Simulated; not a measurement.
# H_F in KZnF3 (Pm-3m), charge 0, part 2 of 2

Aim: the structure, spin and electronic states of H_F in KZnF3 (Pm-3m) with charge 0. The model is a cell of 40 host atoms with 1 F taken out and 1 H put in.

Plane-wave PAW DFT, PBE; relaxation and single points of a defect supercell.

So far: The starting structure; Geometry, PBE.

### 2. Geometry, PBE (continued)

Level of this step: plane-wave PAW DFT, PBE; relaxation of all atoms of a defect supercell.

The steps of the relaxation:

| step | energy less that of the first step (eV) | largest force component (eV/Å) |
| --- | --- | --- |
| 1 | 0.0000 | 0.7142 |
| 2 | -0.0760 | 0.7136 |
| 3 | -0.1827 | 0.2539 |
| 4 | -0.2001 | 0.0539 |
| 5 | -0.2005 | 0.0129 |
| 6 | -0.2005 | 0.0143 |
| 7 | -0.2006 | 0.0146 |
| 8 | -0.2011 | 0.0241 |
| 9 | -0.2006 | 0.0426 |
| 10 | -0.2023 | 0.0411 |
| 11 | -0.1929 | 0.2420 |
| 12 | -0.2069 | 0.0231 |
| 13 | -0.2077 | 0.0803 |
| 14 | -0.2065 | 0.0677 |
| 15 | -0.2090 | 0.0064 |

Relaxation steps 9, 11, 14 were tried and not accepted.

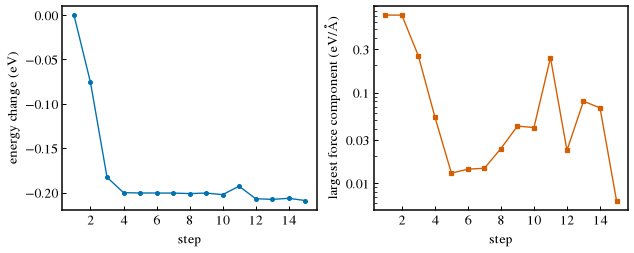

Energy and largest force along the relaxation.

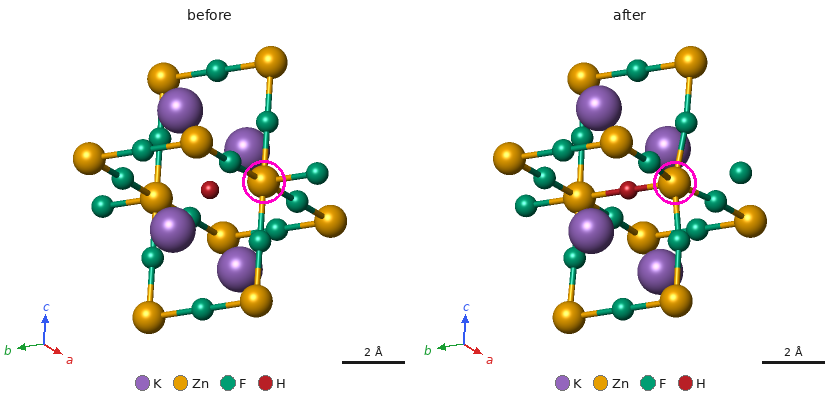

Before and after: the atoms that start within 5 Å of the centre. Zn2, which moves most, is ringed if it is among them. Bonds to atoms that aren't drawn are left out.

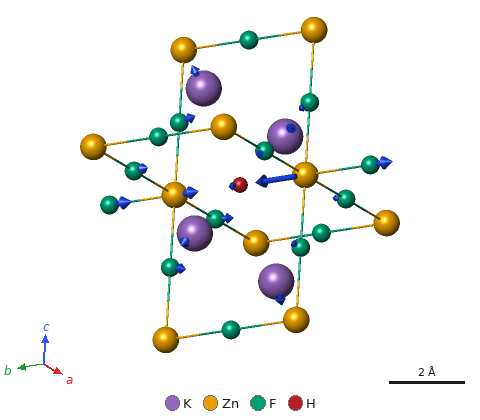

Displacements in the relaxation from the typed sites near the centre, exaggerated, the mean shift taken out; the longest in the cell stands for 0.35 Å.

The atoms that moved most (Å, from the sites as typed, ahead of the random displacement, the mean shift of all atoms taken out):

| atom | dx | dy | dz | length |
| --- | --- | --- | --- | --- |
| Zn2 | 0.000 | 0.348 | 0.000 | 0.348 |
| F4 | 0.000 | -0.137 | 0.001 | 0.137 |
| Zn12 | 0.000 | -0.126 | 0.000 | 0.126 |
| K11 | -0.063 | 0.011 | -0.062 | 0.089 |
| K36 | 0.062 | 0.012 | 0.062 | 0.089 |
| K16 | -0.062 | 0.011 | 0.062 | 0.088 |
| K31 | 0.062 | 0.012 | -0.062 | 0.088 |
| K1 | 0.062 | 0.008 | 0.062 | 0.087 |

The relaxed structure:

```xyz
40
Lattice="8.2551 0.0000 0.0000 0.0000 8.2551 0.0000 0.0000 0.0000 8.2551" Properties=species:S:1:pos:R:3 pbc="T T T"
K     0.0633    0.0093    0.0628
Zn    2.0655    2.4131    2.0649
F     0.0242    2.1030    2.0642
F     2.0655   -0.1360    2.0660
F     2.0674    2.1021    0.0238
K     0.0626    0.0087    4.0677
Zn    2.0657    2.0672    6.1924
F     0.0045    2.0675    6.1945
F     2.0641    0.0058    6.1911
F     2.0641    2.1039    4.1066
K    -0.0608    4.1399   -0.0611
Zn    2.0654    6.0666    2.0649
F    -0.0172    6.1101    2.0641
H     2.0653    4.1793    2.0641
F     2.0667    6.1112   -0.0178
K    -0.0600    4.1400    4.1907
Zn    2.0655    6.1818    6.1925
F    -0.0016    6.1909    6.1934
F     2.0673    4.1110    6.1939
F     2.0638    6.1079    4.1477
K     4.0681    0.0085    0.0626
Zn    6.1929    2.0672    2.0651
F     4.1072    2.1029    2.0664
F     6.1924    0.0059    2.0658
F     6.1921    2.0648    0.0039
K     4.0679    0.0076    4.0675
Zn    6.1933    2.0390    6.1926
F     4.1270    2.0641    6.1916
F     6.1950    0.0071    6.1912
F     6.1948    2.0667    4.1264
K     4.1911    4.1403   -0.0605
Zn    6.1930    6.1818    2.0649
F     4.1483    6.1090    2.0653
F     6.1933    4.1111    2.0639
F     6.1917    6.1934   -0.0023
K     4.1917    4.1403    4.1910
Zn    6.1930    6.2258    6.1923
F     4.1326    6.1938    6.1910
F     6.1918    4.1260    6.1933
F     6.1936    6.1912    4.1318
```

The largest force component ends at 0.0064 eV/Å, within the tolerance of 0.02 eV/Å. The energy fell by 0.21 eV, counted from the randomly displaced start.

Neighbours of H14 at the end:

| atom | distance (Å) |
| --- | --- |
| Zn2 | 1.766 |
| Zn12 | 1.887 |
| F20 | 2.839 |
| F33 | 2.839 |
| F13 | 2.840 |
| F15 | 2.840 |
| F3 | 2.911 |
| F5 | 2.912 |
| F10 | 2.912 |
| F23 | 2.912 |

### 3. Single point

This run also reports how far each state near the gap is spread.

Input file q0.point/input.yaml:

```yaml
crystal:
  checkpoint: "../q0.relax.run"
  host: checkpoint
basis:
  ecutwfc: 420
  xc_grid: 2
hamiltonian:
  xc: pbe
kpoints:
  mp_grid: { grid: [1, 1, 1], shift: [0.25, 0.25, 0.25] }
scf:
  occupations: { method: fixed }
  max_iter: 80
output:
  forces: true
  eigenvalues: true
  charged_corrections:
    epsilon: 2.38
    static_epsilon: 10.61
    defect_position: [0.25, 0.5, 0.25]
  eigenstates: { localisation: true }
  populations: true
  band_densities: [{ bands: [v1, v1] }, { bands: [c1, c1] }]
  write_density: true
  write_potential: true
  volumetric_format: npy
  elf: true
checkpoint:
  read: "../q0.relax.run"
  write: "../q0.point.run"
  compress: false
  write_wavefunctions: false
  write_every: 100000
```

Command:

```bash
dft run input.yaml --threads 2 --pin off --max-ram 3768MiB --backend cpu --events-out ev --progress --plain --runs-dir out
```

Numbers of over 12 decimals in the logs are rounded to 6 here.

Log:

```text
[...]
crystal.checkpoint: the structure is that of <dir>, a `relax` run, at its step 15: its result, under pbe at a charge of 0 e; 40 atoms read, 0 with a starting moment; crystal.structure_sha256 for this input is
[...]
Crystal: 40 atoms, lattice volume = 562.551 Å³
Basis set: ecut = 420 eV, 11067 PW (Γ), exchange–correlation on 120×120×120 points (8 copies of the dense FFT grid, shifted against one another)
Bands: 205, of which v1, the nominal top of the filled ones, is band 165 counted from 1 (164 counted from 0)
Symmetry: 1 space group operations
[...]
k-points: 1
[...]
Stability of the state it starts from, as read at its close in the unpolarized treatment: not read negative (Ritz values of 1 − χ₀K, real part plus size of imaginary part, from 1.1 to 1.2, by its mixing steps under no symmetry)
[...]
SCF iter   1: F=—  HF=-57496.573439 eV  |F-HF|=—  |Δ(HF+E_count)|=         —  Δρ=2.54e-6  dr2=2.32e-8  ethr=2.22e-11  ⟨swp⟩=3.0  Hψ=507  notcnv=0
[...]
SCF iter   2: F=-57496.573439 eV  HF=-57496.573439 eV  |F-HF|=2.04e-10  |Δ(HF+E_count)|=   6.27e-9  Δρ=9.30e-7  dr2=5.86e-9  ethr=7.02e-12  ⟨swp⟩=7.0  Hψ=1072  notcnv=0
SCF 1 converged in 2 iterations: F = -57496.573439 eV  dr2 = 5.86e-9
[...]
SCF converged after 2 iterations
Free energy (F): -57496.573439 eV
[...]
Internal energy: -57496.573439 eV  (E = F + TS)
E sigma→0 (E₀):  -57496.573439 eV
Fermi energy:    3.566294 eV
[...]
--- Forces (eV/Å), atoms counted from 1 ---
  atom   1  K      0.00064633     0.00036321     0.00058338
  atom   2  Zn     0.00006566    -0.00498404    -0.00045177
  atom   3  F      0.00027840     0.00012107     0.00006163
  [... 1 atom left out ...]
  atom   5  F     -0.00038613     0.00035251     0.00085734
  [... 4 atoms left out ...]
  atom  10  F      0.00030134    -0.00014899     0.00045569
  [... 1 atom left out ...]
  atom  12  Zn    -0.00025567     0.00421643     0.00007065
  atom  13  F     -0.00171360     0.00165310     0.00012856
  atom  14  H     -0.00010246     0.00145506    -0.00013441
  atom  15  F      0.00010523     0.00111124    -0.00108771
  [... 4 atoms left out ...]
  atom  20  F      0.00025629     0.00156119     0.00096957
  [... 12 atoms left out ...]
  atom  33  F      0.00045985     0.00132649    -0.00025198
  [... 7 atoms left out ...]
  max |Σ_I F_I| component: 2.32e-5 eV/Å
--- Band table (eV) ---
[...]
--- Löwdin populations: 40 sites ---
  site symbol       q [e]
     0      K      8.1908
     1     Zn     10.5215
     2      F      7.7261
  [... 1 atom left out ...]
     4      F      7.7261
  [... 4 atoms left out ...]
     9      F      7.7243
  [... 1 atom left out ...]
    11     Zn     10.4960
    12      F      7.7248
    13      H      1.5469
    14      F      7.7248
  [... 4 atoms left out ...]
    19      F      7.7266
  [... 12 atoms left out ...]
    32      F      7.7266
  [... 7 atoms left out ...]
  spilling = 0.004542 (of n_electrons = 330.000000)
--- Band densities, each state counted as filled ---
  window                                       electrons  max residual (eV)  cut levels
  bands: [v1, v1]                               2.000000             2.9e-9           0
  bands: [c1, c1]                               2.000000             4.5e-5           0
```

Run time: 8.4 s. Hardware: 2 threads of Arm Neoverse V2, shared host; peak memory 0.87 GiB; 16 s of CPU time.

States next to the filling edge at the first k-point, on the run's own zero (eigenstates.tsv). The participation number counts the atoms that a state is spread over, of 40; bands count from 0.

| spin | band | energy (eV) | occupation | participation | largest share on | share |
| --- | --- | --- | --- | --- | --- | --- |
| both | 159 | 2.550 | 2.00 | 14.3 | F4 | 0.20 |
| both | 160 | 2.876 | 2.00 | 13.9 | Zn2 | 0.10 |
| both | 161 | 2.961 | 2.00 | 13.3 | Zn27 | 0.13 |
| both | 162 | 2.964 | 2.00 | 19.0 | Zn17 | 0.09 |
| both | 163 | 2.977 | 2.00 | 21.6 | Zn17 | 0.08 |
| both | 164 | 3.566 | 2.00 | 6.3 | H14 | 0.35 |
| both | 165 | 7.893 | 0.00 | 28.9 | Zn2 | 0.07 |
| both | 166 | 8.617 | 0.00 | 18.7 | Zn2 | 0.13 |
| both | 167 | 9.291 | 0.00 | 21.3 | Zn7 | 0.09 |
| both | 168 | 9.741 | 0.00 | 24.0 | Zn27 | 0.10 |
| both | 169 | 10.030 | 0.00 | 24.1 | Zn27 | 0.10 |

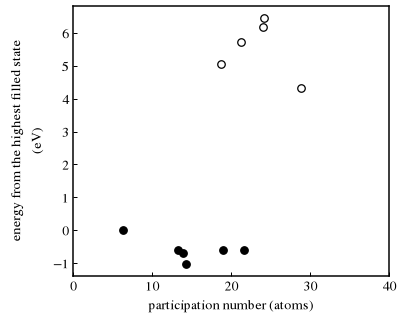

States next to the filling edge at the first k-point: energy against spread. Filled marks are occupied, open marks empty.

Under PBE at one point at (¼, ¼, ¼), the highest filled state is spread over 6 of 40 atoms, and the lowest empty one, 4.33 eV above it, is spread over 29 of 40 atoms.

Löwdin populations of the atoms near the centre, and their excess over far atoms of the same element, which can also hold differences between inequivalent host sites (the log counts sites from 0):

| atom | distance from the centre (Å) | electrons | excess |
| --- | --- | --- | --- |
| H14 | 0.05 | 1.547 | - |
| Zn2 | 1.71 | 10.521 | 0.075 |
| Zn12 | 1.94 | 10.496 | 0.049 |
| F3 | 2.87 | 7.726 | 0.002 |
| F13 | 2.87 | 7.725 | 0.000 |
| F5 | 2.87 | 7.726 | 0.002 |
| F20 | 2.87 | 7.727 | 0.002 |
| F15 | 2.88 | 7.725 | 0.000 |

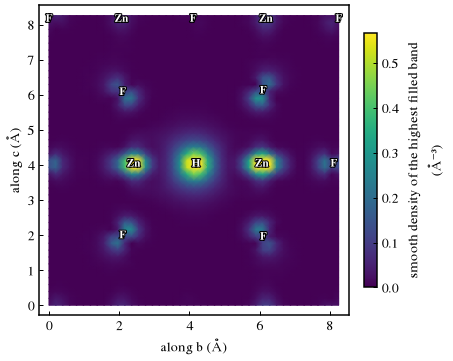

Smooth density of the highest filled band in the bc plane at fractional x = 0.250, through the centre, with atoms of Zn and F and H within 0.45 Å of it.

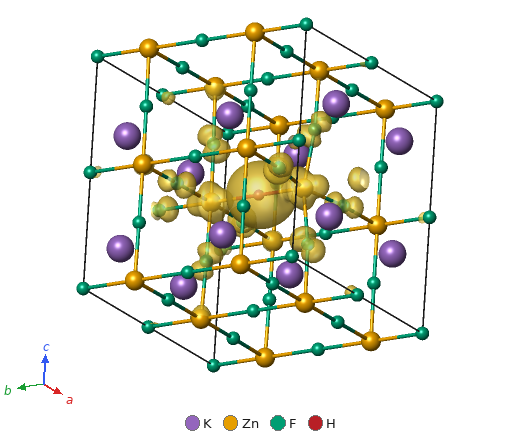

Surface of smooth density of the highest filled band = 0.027 Å⁻³, which holds about 70 % of the integral of its size.

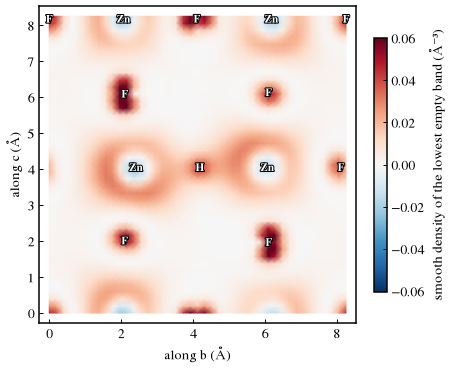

Smooth density of the lowest empty band in the bc plane at fractional x = 0.250, through the centre, with atoms of Zn and F and H within 0.45 Å of it.

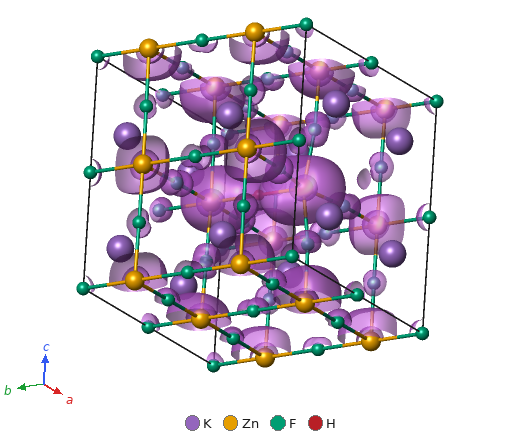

Surfaces of smooth density of the lowest empty band = ±0.01 Å⁻³, which hold about 50 % of the integral of its size. The two colours are the two signs.

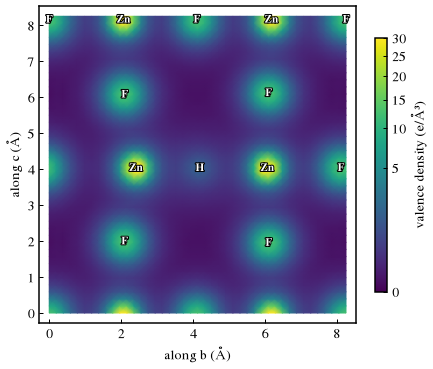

Valence density in the bc plane at fractional x = 0.250, through the centre, with atoms of Zn and F and H within 0.45 Å of it. It is the smooth field of the valence electrons, not physical close to the nuclei. The colour scale is stretched toward low values.

From the caveats of place-levels on the PBE run of this state at one point at (¼, ¼, ¼), each cut to its opening words:

- charge 0: its alignment with the host at atomic sites is doubtful: the mean over the far sites moves by +0.0645 eV from their farther parts to their nearer, more than [...]
- charge 0: its displacements don't fall off away from the defect: farther atoms stand 0.03 Å off the host's places

### 4. What came out

- charge: 0
- total moment: none, the run has no spin polarisation
- energy gained in the first finished relaxation of this state as set up: 0.21 eV, from the randomly displaced start
- largest displacement from the ideal sites: 0.35 Å
- neighbours of H14: Zn 1.77, Zn 1.89, F 2.84, F 2.84, F 2.84, F 2.84 Å
- move of H14 off its site: 0.05 Å
- highest filled state at the first k-point: spread over 6 of 40 atoms
- lowest empty state at the first k-point: 4.33 eV above it, spread over 29 of 40 atoms

At charge 0 the cell relaxes by 0.21 eV from its start (a figure that depends in part on that start) in its first finished relaxation; after the last one (PBE) atoms stand up to 0.35 Å from the ideal sites; at the first k-point the highest filled state is spread over 6 of 40 atoms and the lowest empty one lies 4.33 eV above it. place-levels (PBE) holds charge 0 at 0 μB, and puts (+1/0) at 0.41 eV and (0/−1) at 3.75 eV (with band filling) above the valence top, with a gap of 3.71 eV. The energy fell by 0.209 eV from the randomly displaced start; against the sites as typed, Zn2 ends farthest off, by 0.35 Å, once the mean shift is taken out. Keep in mind: one k-point off the zone centre stands for the whole zone; the images are only 8.3 Å apart; PBE makes the gap too small and tends to spread out bound carriers.

[Logs are printed without paths, hosts, clocks, repeated set-up lines and the standing remarks that a program may print on its own settings, such as how far it seeks lower states.]

[Hosts, paths, dates, database ids (printed as entryN), source tags and the programs' standing remarks are cut or masked in the printed files.]

[A defect's name tells the site on which it was built; relaxed atoms can leave that site.]

[For some hosts the program warned that the k-mesh of the response run may be too coarse for force constants and the static dielectric constant; such warnings are not shown here.]
